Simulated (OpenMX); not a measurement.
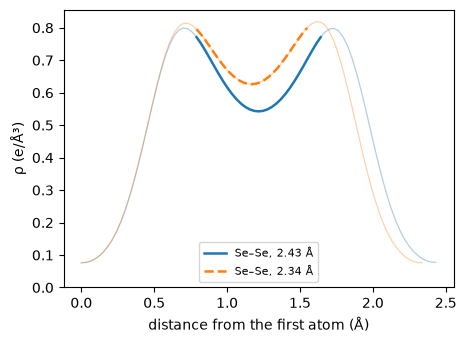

*Se. Valence pseudo-density along straight lines between neighbouring atoms. Thin, pale parts lie inside the atomic spheres.*

Space group P1; changed on purpose from its base cell (atoms moved at random by about 0.05 A); not relaxed (largest force 1.3 eV/Å); computed pressure about 4 GPa in this cell.

These are results of OpenMX Kohn-Sham DFT of a periodic cell, PBE, OpenMX 2013 PBE set (OpenMX 3.8.5), not measurements.

In a pseudopotential calculation such maps are meaningful between the atoms, not at the nuclei.

Input

```
System.CurrrentDirectory             ./
System.Name                          Se
DATA.PATH                            ./DFT_DATA13
level.of.stdout                      1
level.of.fileout                     1
Species.Number                       1
<Definition.of.Atomic.Species
  Se  Se7.0-s3p2d2           Se_PBE13
Definition.of.Atomic.Species>

Atoms.Number                         3
Atoms.SpeciesAndCoordinates.Unit     FRAC
<Atoms.SpeciesAndCoordinates
    1  Se    0.7789440000    0.7780360000    0.0026320000   3.000  3.000
    2  Se    0.0091810000    0.2360590000    0.6578350000   3.000  3.000
    3  Se    0.2278140000    0.0017800000    0.3273810000   3.000  3.000
Atoms.SpeciesAndCoordinates>

Atoms.UnitVectors.Unit               Ang
<Atoms.UnitVectors
     4.3662000000    0.0000000000    0.0000000000
    -2.1831000000    3.7812401180    0.0000000000
     0.0000000000    0.0000000000    4.9536000000
Atoms.UnitVectors>

scf.XcType                           GGA-PBE
scf.SpinPolarization                 off
scf.ElectronicTemperature            580.226
scf.energycutoff                     260.0
scf.maxIter                          100
scf.EigenvalueSolver                 band
scf.Kgrid                            7 7 7
scf.Mixing.Type                      rmm-diisk
scf.Init.Mixing.Weight               0.05
scf.Min.Mixing.Weight                0.001
scf.Max.Mixing.Weight                0.3
scf.Mixing.History                   25
scf.Mixing.StartPulay                8
scf.criterion                        1.0e-8
scf.stress.tensor                    on
MD.Type                              nomd
```

Command:

```sh
openmx Se.dat -nt 1 > Se.std
```

Below, planes, directions and counts refer to the conventional cell (a = 4.37 Å, b = 4.37 Å, c = 4.95 Å, α = 90.00°, β = 90.00°, γ = 120.00°).

What can be read from the curves?

Se–Se (2.43 Å): ρ is about 0.54 e/Å³ halfway.
Se–Se (2.34 Å): the density is about 0.63 e/Å³ at the midpoint.

The PBE single point behind this (3 atoms in its input) took 59 s of wall time on one thread of Intel Xeon 6975P-C (Granite Rapids). The host was shared with other jobs.
